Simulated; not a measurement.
# C3H8AlN: a spread of methods and bases, part 2 of 2

Gaussian basis; the settings change from run to run. The steps go on from the part before.

## Step 7: PBE0-DH/def2-TZVP

Set apart from the defaults: the search for lower states set to light.

Input file in.yaml:

```yaml
crystal:
  periodic: [false, false, false]
  atoms:
    - {symbol: C, position_ang: [0.289953, 2.083170, 2.491959]}
    - {symbol: N, position_ang: [0.469579, 1.162904, 1.677117]}
    - {symbol: Al, position_ang: [0.716619, -0.128849, 0.517501]}
    - {symbol: C, position_ang: [-0.528432, -0.291192, -0.985634]}
    - {symbol: C, position_ang: [-0.366797, -1.549205, -1.839249]}
    - {symbol: H, position_ang: [0.736537, 3.082646, 2.366627]}
    - {symbol: H, position_ang: [-0.327065, 1.962506, 3.396843]}
    - {symbol: H, position_ang: [1.958112, -1.077560, 0.784071]}
    - {symbol: H, position_ang: [-0.414727, 0.604373, -1.609761]}
    - {symbol: H, position_ang: [-1.549262, -0.226325, -0.590133]}
    - {symbol: H, position_ang: [-0.524661, -2.459724, -1.254485]}
    - {symbol: H, position_ang: [-1.075991, -1.575174, -2.672175]}
    - {symbol: H, position_ang: [0.636532, -1.622269, -2.267982]}
basis:
  gaussian: {orbitals: def2-TZVP}
hamiltonian: {xc: {name: PBE0-DH}}
scf: {lower_state_search: light}
output: {forces: true}
```

Launch:

```sh
> dft run in.yaml --threads 4 --pin off --events-out ev --progress --plain --max-ram 10444MiB
```

The program printed, shortened:

```text
Functional definition: PBE0-DH
  name "PBE0-DH"
  cite "Brémond & Adamo, J. Chem. Phys. 135, 024106 (2011) doi:10.1063/1.3604569"
  cite "Perdew, Burke & Ernzerhof, Phys. Rev. Lett. 77, 3865 (1996) doi:10.1103/PhysRevLett.77.3865"
[...]
1412 factors; integrals over basis functions are off by at most 1.1e-3 eV
[...]
mean field -11317.54576655 eV, -415.9121356126 hartree, gradient 9.4e-6 eV, S^2 0.000000; 0 other end points of the search recorded, 0 dependent functions left out
9 core orbitals not correlated: weight in the atoms' cores, before any rotation towards them, 1.000 or more for the frozen orbitals, at most 0.000 for the correlated occupied ones
reference -11317.54579333 eV, -415.9121365968 hartree; 14, 14 occupied and 186, 186 virtual orbitals, 1412 factors
second order -25.82670259 eV of doubles, -0.00000000 eV of singles
[...]
Atom 3 at    -0.528432    -0.291192    -0.985634 Å, force    -0.027824     0.016158    -0.020346 eV/Å
Atom 4 at    -0.366797    -1.549205    -1.839249 Å, force    -0.004611    -0.027162    -0.029048 eV/Å
Atom 5 at     0.736537     3.082646     2.366627 Å, force    -0.057055    -0.132429     0.014646 eV/Å
Atom 6 at    -0.327065     1.962506     3.396843 Å, force     0.080211     0.013331    -0.119862 eV/Å
Atom 7 at     1.958112    -1.077560     0.784071 Å, force    -0.058141     0.036932    -0.022473 eV/Å
Atom 8 at    -0.414727     0.604373    -1.609761 Å, force    -0.007926    -0.094350     0.052807 eV/Å
Atom 9 at    -1.549262    -0.226325    -0.590133 Å, force     0.098895    -0.016550    -0.043187 eV/Å
Atom 10 at    -0.524661    -2.459724    -1.254485 Å, force     0.015362     0.100662    -0.055902 eV/Å
Atom 11 at    -1.075991    -1.575174    -2.672175 Å, force     0.077241     0.005180     0.092776 eV/Å
Atom 12 at     0.636532    -1.622269    -2.267982 Å, force    -0.104860     0.013641     0.049222 eV/Å
Dipole moment:    -0.142863     0.206299     0.068227 e Å
```

It took 11 s on 4 threads of Arm Neoverse V1, shared host; peak memory 0.68 GiB.

Largest force 0.145 eV/Å, dipole 1.25 D.

## Step 8: r2SCAN0/ANO-RCC-VTZP

Set apart from the defaults: a point charge of -1.00 e beside it, the search for lower states set to light.

in.yaml, as its differences from that of step 7:

```diff
@@ -17,4 +17,4 @@
 basis:
-  gaussian: {orbitals: def2-TZVP}
-hamiltonian: {xc: {name: PBE0-DH}}
+  gaussian: {orbitals: ANO-RCC-VTZP, point_charges: [{charge: -1.00, position_ang: [5.070, 0.899, -0.328]}]}
+hamiltonian: {xc: {name: r2SCAN0}}
 scf: {lower_state_search: light}
```

Same command.

The program printed, shortened:

```text
Functional definition: r2SCAN0
  name "r2SCAN0"
  cite "Bursch, Neugebauer, Ehlert & Grimme, J. Chem. Phys. 156, 134105 (2022) doi:10.1063/5.0086040"
  cite "Furness, Kaplan, Ning, Perdew & Sun, J. Phys. Chem. Lett. 11, 8208 (2020) doi:10.1021/acs.jpclett.0c02405"
  cite "Furness, Kaplan, Ning, Perdew & Sun, J. Phys. Chem. Lett. 11, 9248 (2020) doi:10.1021/acs.jpclett.0c03077"
  parent r2scan
[...]
1761 factors; their error is unknown
[...]
mean field -11340.31765133 eV, -416.7489869429 hartree, gradient 7.6e-5 eV, S^2 0.000000; 0 other end points of the search recorded, 0 dependent functions left out
[...]
reference -11340.31767237 eV, -416.7489877164 hartree; 23, 23 occupied and 243, 243 virtual orbitals, 1761 factors
Total energy: -11340.31767237 eV, -416.7489877164 hartree
Relativity: scalar
[...]
Atom 3 at    -0.528432    -0.291192    -0.985634 Å, force    -0.174335     0.122830     0.023295 eV/Å
Atom 4 at    -0.366797    -1.549205    -1.839249 Å, force     0.032961    -0.077909    -0.088407 eV/Å
Atom 5 at     0.736537     3.082646     2.366627 Å, force    -0.042135    -0.166431     0.014568 eV/Å
Atom 6 at    -0.327065     1.962506     3.396843 Å, force     0.074716     0.011839    -0.061802 eV/Å
Atom 7 at     1.958112    -1.077560     0.784071 Å, force    -0.358336    -0.056334     0.022441 eV/Å
Atom 8 at    -0.414727     0.604373    -1.609761 Å, force     0.009659    -0.152588     0.092095 eV/Å
Atom 9 at    -1.549262    -0.226325    -0.590133 Å, force     0.086005    -0.029770    -0.092351 eV/Å
Atom 10 at    -0.524661    -2.459724    -1.254485 Å, force     0.031407     0.141910    -0.074682 eV/Å
Atom 11 at    -1.075991    -1.575174    -2.672175 Å, force     0.085034    -0.011938     0.096890 eV/Å
Atom 12 at     0.636532    -1.622269    -2.267982 Å, force    -0.175351     0.037931     0.114294 eV/Å
Dipole moment:     0.153632     0.217949     0.000399 e Å
```

It took 18 s on 4 threads of Arm Neoverse V1, shared host; peak memory 1.1 GiB.

Largest force 0.827 eV/Å, dipole 1.28 D.

## Step 9: r2SCAN50/x2c-TZVPPall

Options: D3(BJ) with three-body dispersion.

in.yaml, as its differences from that of step 8:

```diff
@@ -17,5 +17,4 @@
 basis:
-  gaussian: {orbitals: ANO-RCC-VTZP, point_charges: [{charge: -1.00, position_ang: [5.070, 0.899, -0.328]}]}
-hamiltonian: {xc: {name: r2SCAN0}}
-scf: {lower_state_search: light}
+  gaussian: {orbitals: x2c-TZVPPall}
+hamiltonian: {xc: {name: r2SCAN50}, dispersion: d3bjatm}
 output: {forces: true}
```

The command is unchanged.

The program printed, shortened:

```text
Functional definition: r2SCAN50
  name "r2SCAN50"
  cite "Bursch, Neugebauer, Ehlert & Grimme, J. Chem. Phys. 156, 134105 (2022) doi:10.1063/5.0086040"
  cite "Furness, Kaplan, Ning, Perdew & Sun, J. Phys. Chem. Lett. 11, 8208 (2020) doi:10.1021/acs.jpclett.0c02405"
  cite "Furness, Kaplan, Ning, Perdew & Sun, J. Phys. Chem. Lett. 11, 9248 (2020) doi:10.1021/acs.jpclett.0c03077"
  parent r2scan
[...]
1619 factors; their error is unknown
[...]
mean field -11339.36497484 eV, -416.7139767277 hartree, gradient 2.5e-5 eV, S^2 0.000000; 0 other end points of the search recorded, 0 dependent functions left out
[...]
reference -11339.36498447 eV, -416.7139770816 hartree; 23, 23 occupied and 255, 255 virtual orbitals, 1619 factors
Total energy: -11339.45209522 eV, -416.7171783427 hartree
Relativity: scalar
[...]
Atom 3 at    -0.528432    -0.291192    -0.985634 Å, force    -0.068216     0.074467    -0.018493 eV/Å
Atom 4 at    -0.366797    -1.549205    -1.839249 Å, force    -0.001922    -0.087828    -0.077601 eV/Å
Atom 5 at     0.736537     3.082646     2.366627 Å, force    -0.145131    -0.349348     0.027886 eV/Å
Atom 6 at    -0.327065     1.962506     3.396843 Å, force     0.208451     0.024000    -0.315940 eV/Å
Atom 7 at     1.958112    -1.077560     0.784071 Å, force    -0.162492     0.106370    -0.055409 eV/Å
Atom 8 at    -0.414727     0.604373    -1.609761 Å, force    -0.033295    -0.270085     0.171523 eV/Å
Atom 9 at    -1.549262    -0.226325    -0.590133 Å, force     0.297555    -0.029450    -0.124209 eV/Å
Atom 10 at    -0.524661    -2.459724    -1.254485 Å, force     0.047430     0.285977    -0.168320 eV/Å
Atom 11 at    -1.075991    -1.575174    -2.672175 Å, force     0.222346     0.009319     0.262472 eV/Å
Atom 12 at     0.636532    -1.622269    -2.267982 Å, force    -0.304144     0.032343     0.138749 eV/Å
Dipole moment:    -0.141274     0.205953     0.069868 e Å
```

Run time: 9 s. Hardware: 4 threads of Arm Neoverse V1, shared host; peak memory 0.85 GiB.

Largest force 0.598 eV/Å, dipole 1.25 D.

## Step 10: r2SCAN0/cc-pVDZ

Options: coordinates scaled by 0.92, D4 dispersion, high accuracy.

Input file in.yaml:

```yaml
crystal:
  periodic: [false, false, false]
  atoms:
    - {symbol: C, position_ang: [0.266757, 1.916516, 2.292602]}
    - {symbol: N, position_ang: [0.432013, 1.069871, 1.542948]}
    - {symbol: Al, position_ang: [0.659290, -0.118541, 0.476101]}
    - {symbol: C, position_ang: [-0.486158, -0.267896, -0.906783]}
    - {symbol: C, position_ang: [-0.337453, -1.425269, -1.692109]}
    - {symbol: H, position_ang: [0.677614, 2.836034, 2.177297]}
    - {symbol: H, position_ang: [-0.300900, 1.805506, 3.125095]}
    - {symbol: H, position_ang: [1.801463, -0.991356, 0.721345]}
    - {symbol: H, position_ang: [-0.381548, 0.556023, -1.480980]}
    - {symbol: H, position_ang: [-1.425321, -0.208219, -0.542922]}
    - {symbol: H, position_ang: [-0.482688, -2.262946, -1.154126]}
    - {symbol: H, position_ang: [-0.989911, -1.449160, -2.458401]}
    - {symbol: H, position_ang: [0.585609, -1.492488, -2.086543]}
basis:
  gaussian: {orbitals: cc-pVDZ}
hamiltonian: {xc: {name: r2SCAN0}, dispersion: d4}
accuracy: high
output: {forces: true}
```

Same command.

The program printed, shortened:

```text
Functional definition: r2SCAN0
  name "r2SCAN0"
  cite "Bursch, Neugebauer, Ehlert & Grimme, J. Chem. Phys. 156, 134105 (2022) doi:10.1063/5.0086040"
  cite "Furness, Kaplan, Ning, Perdew & Sun, J. Phys. Chem. Lett. 11, 8208 (2020) doi:10.1021/acs.jpclett.0c02405"
  cite "Furness, Kaplan, Ning, Perdew & Sun, J. Phys. Chem. Lett. 11, 9248 (2020) doi:10.1021/acs.jpclett.0c03077"
  parent r2scan
[...]
2756 factors; integrals over basis functions are off by at most 5.8e-9 eV
[...]
mean field -11321.09188963 eV, -416.0424532323 hartree, gradient 4.5e-8 eV, S^2 0.000000; 0 other end points of the search recorded, 0 dependent functions left out
[...]
reference -11321.09189047 eV, -416.0424532632 hartree; 23, 23 occupied and 91, 91 virtual orbitals, 2756 factors
Total energy: -11321.16352106 eV, -416.0450856387 hartree
[...]
Atom 3 at    -0.486158    -0.267896    -0.906783 Å, force     0.654802     0.176808     0.907599 eV/Å
Atom 4 at    -0.337453    -1.425269    -1.692109 Å, force    -0.063767    -0.174267    -0.226279 eV/Å
Atom 5 at     0.677614     2.836034     2.177297 Å, force     1.623234     3.852300    -0.334608 eV/Å
Atom 6 at    -0.300900     1.805506     3.125095 Å, force    -2.317861    -0.297558     3.483022 eV/Å
Atom 7 at     1.801463    -0.991356     0.721345 Å, force     1.816180    -1.414650     0.358902 eV/Å
Atom 8 at    -0.381548     0.556023    -1.480980 Å, force     0.380942     3.416616    -2.203760 eV/Å
Atom 9 at    -1.425321    -0.208219    -0.542922 Å, force    -3.780543     0.386092     1.523757 eV/Å
Atom 10 at    -0.482688    -2.262946    -1.154126 Å, force    -0.550419    -3.557194     2.086434 eV/Å
Atom 11 at    -0.989911    -1.449160    -2.458401 Å, force    -2.618534    -0.276636    -3.223421 eV/Å
Atom 12 at     0.585609    -1.492488    -2.086543 Å, force     3.774129    -0.438166    -1.693961 eV/Å
Dipole moment:    -0.168433     0.250977     0.088756 e Å
```

It took 9.5 s on 4 threads of Arm Neoverse V1, shared host.

Largest force 7.932 eV/Å, dipole 1.51 D.

## Step 11: The runs in one table

```tsv
level	charge	multiplicity	geometry	functions	energy (eV)	time
wB97X/aug-cc-pVTZ	0	1	relaxed	418	-11328.877	24 s
BHLYP/cc-pVDZ	0	1	relaxed	114	-11338.280	1.6 s
wPBEh/aug-cc-pVDZ	0	3	relaxed	191	-11317.476	11 s
revPBE0/def2-SVPD	0	1	relaxed	168	-11320.170	4.6 s
BCCD(T)/cc-pVDZ	0	1	relaxed	114	-11302.523	8 s
PBE0-DH/def2-TZVP	0	1	relaxed	209	-11320.774	11 s
r2SCAN0/ANO-RCC-VTZP	0	1	relaxed, point charge	266	-11340.318	18 s
r2SCAN50/x2c-TZVPPall	0	1	relaxed	278	-11339.452	9 s
r2SCAN0/cc-pVDZ	0	1	scaled	114	-11321.164	9.5 s
```

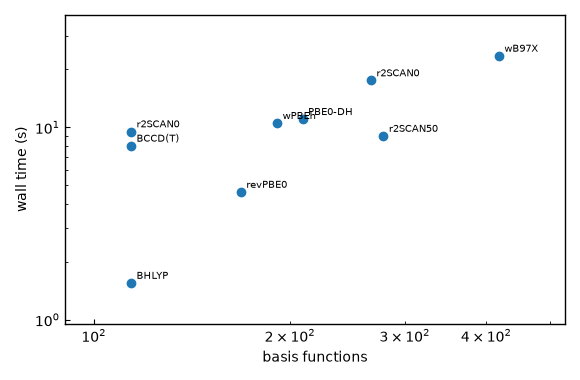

Wall time against the number of basis functions (shared host).

## Step 12: Results

This closing draws on all 2 parts.

| quantity | value |
| --- | --- |
| runs | 9 |
| quickest | BHLYP/cc-pVDZ, 1.6 s |
| slowest | wB97X/aug-cc-pVTZ, 24 s |
| spread of total energies, same state and geometry | 36.9 eV |
| dipole, same state and geometry | 1.23 to 1.25 D |

What this shows: Run time spans a factor of 15, from BHLYP/cc-pVDZ to wB97X/aug-cc-pVTZ. The jobs differ in tasks and options as well as level. The totals spread over 37 eV; they can't be compared across methods or bases. Some of these runs are scalar-relativistic and others not, which shifts the totals of all-electron atoms past neon by eV; core potentials, where a basis has them, take the core out of the total altogether. At the PBE0-D4/def2-TZVP geometry and in the same state, runs without warnings or point charges leave forces up to 0.60 eV/Å (r2SCAN50/x2c-TZVPPall), against 7.9 eV/Å where the atoms were moved. At that geometry and state the dipole changes by 1 % between the lowest and highest value.
